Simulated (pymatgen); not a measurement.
# LiSiNO with part of its Li replaced by Cs

LiSiNO (space group Pca2₁, No. 29); a = 5.181 Å, b = 6.341 Å and c = 4.742 Å (computed by DFT). Kinematic patterns for neutrons of 1.909 Å, with 50 % of the Li atoms replaced at random by Cs. Each pattern is scaled to its strongest line.

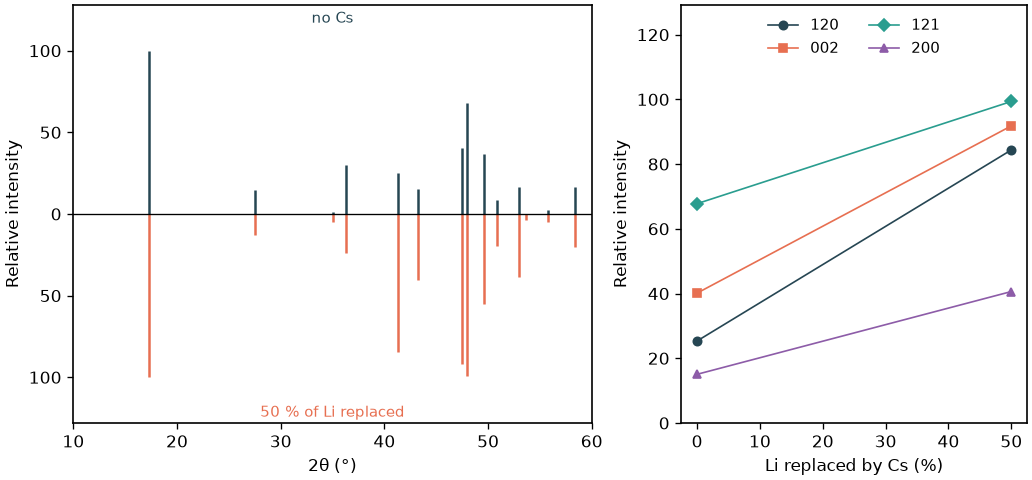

(120) at 41.34° changes most, from 25 % of the strongest line to 84 %. For neutrons Li has a scattering length of −1.9 fm and Cs one of 5.4 fm, so the site's average goes to 1.8 fm. The cell was kept fixed, so the lines stay where they are; in a real solid solution the lattice constants would change too and shift them. Whether LiSiNO takes this structure at room conditions isn't tested here.

What the underlying runs cost (pymatgen, neutron powder pattern, LiSiNO): 2 runs, 1.5 s each, on 1 thread of Arm Neoverse V1, shared host.
